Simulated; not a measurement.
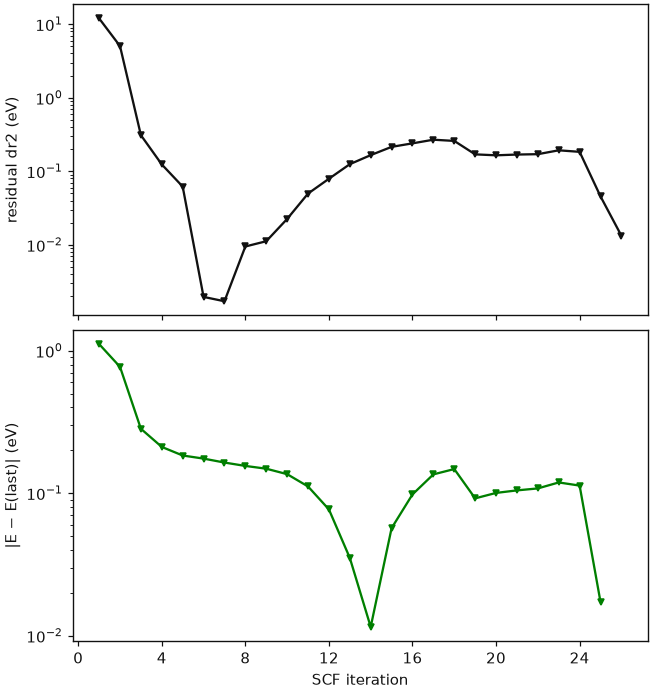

The plot shows the SCF iterations of a calculation: density residual dr2, distance of the Harris–Foulkes energy from its last value.

System: FeO (Fm-3m, 2 atoms in the cell).
Method: DFT LDA+U, scalar-relativistic, plane waves, PAW; cutoff 420 eV, 12×12×12 k-mesh, Gaussian smearing of 0.05 eV, non-collinear spins, U = 2 eV on Fe d.

Question: Did the calculation converge?

Answer: It did not finish: the time limit cut it off after 26 iterations. The residual goes from 12 at the first step to 0.013 at the last. The program keeps the magnetisation out of the quasi-Newton mixer until iteration 25 and then restarts the mixer with it.

Time and hardware: the LDA+U single point behind this was stopped at its time limit after 5.6 min of wall time on 4 threads of Intel Xeon at 2.5 GHz (Skylake/Cascade Lake). Shared host; development build.
